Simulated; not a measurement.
# Atoms in Fe₃N

Fe₃N in the hexagonal space group P6₃22, with a = 4.677 Å and c = 4.294 Å. This is the relaxed structure, by r²SCAN.

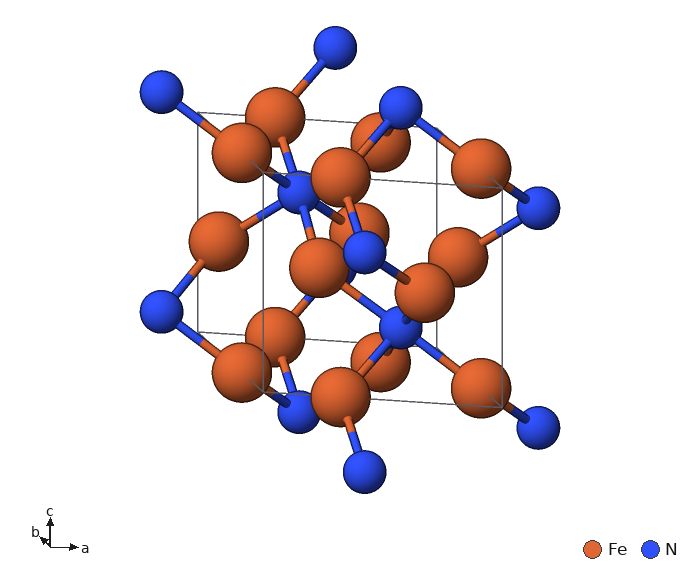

Thin lines mark the conventional cell. Atoms beyond the cell are drawn where they complete the neighbours of those inside.

Each Fe has two N neighbours, 1.91 Å away. Each N is bound to six Fe. Taken together, the bonds run through the whole crystal in three dimensions.

The conventional cell holds 2 formula units in 81.3 Å³, which makes a density of 7.41 g/cm³. Whether Fe₃N takes this structure at room conditions isn't tested here.

Cost of the run (cell relaxation, r2SCAN, spin-polarised, Fe3N, 8 atoms, k-mesh 10×10×9, cutoff 500 eV): 7.6 min of wall time on 4 threads of Arm Neoverse V1, shared host.
